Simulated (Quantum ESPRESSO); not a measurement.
# LaS₂: crystal structure

LaS₂ (space group P4/nmm, No. 129), with a = 3.990 Å and c = 8.194 Å. Cell and atoms were relaxed with PBEsol in Quantum ESPRESSO.

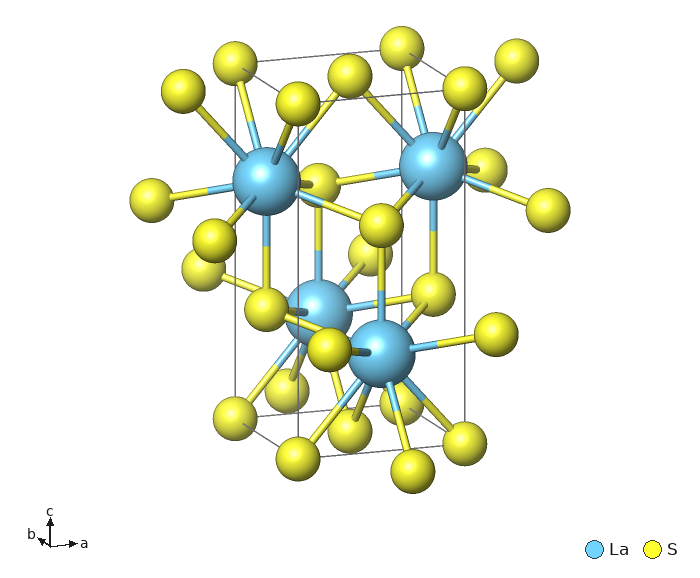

The frame is the conventional cell. Atoms beyond the cell are drawn where they complete the neighbours of those inside.

Each La has nine S neighbours, 2.91–3.01 Å away. Taken together, the bonds run through the whole crystal in three dimensions.

With 2 formula units in a cell of 130.5 Å³ the density is 5.17 g/cm³. The run says nothing on whether this crystal structure is the stable one.

Measured cost: 7.2 min on 4 MPI ranks of Arm Neoverse V2, shared host (Quantum ESPRESSO's pw.x, cell relaxation, PBEsol, LaS2, 6 atoms, k-mesh 10×10×4, cutoff 612.3 eV).

[This study's Quantum ESPRESSO runs used version 7.5.]
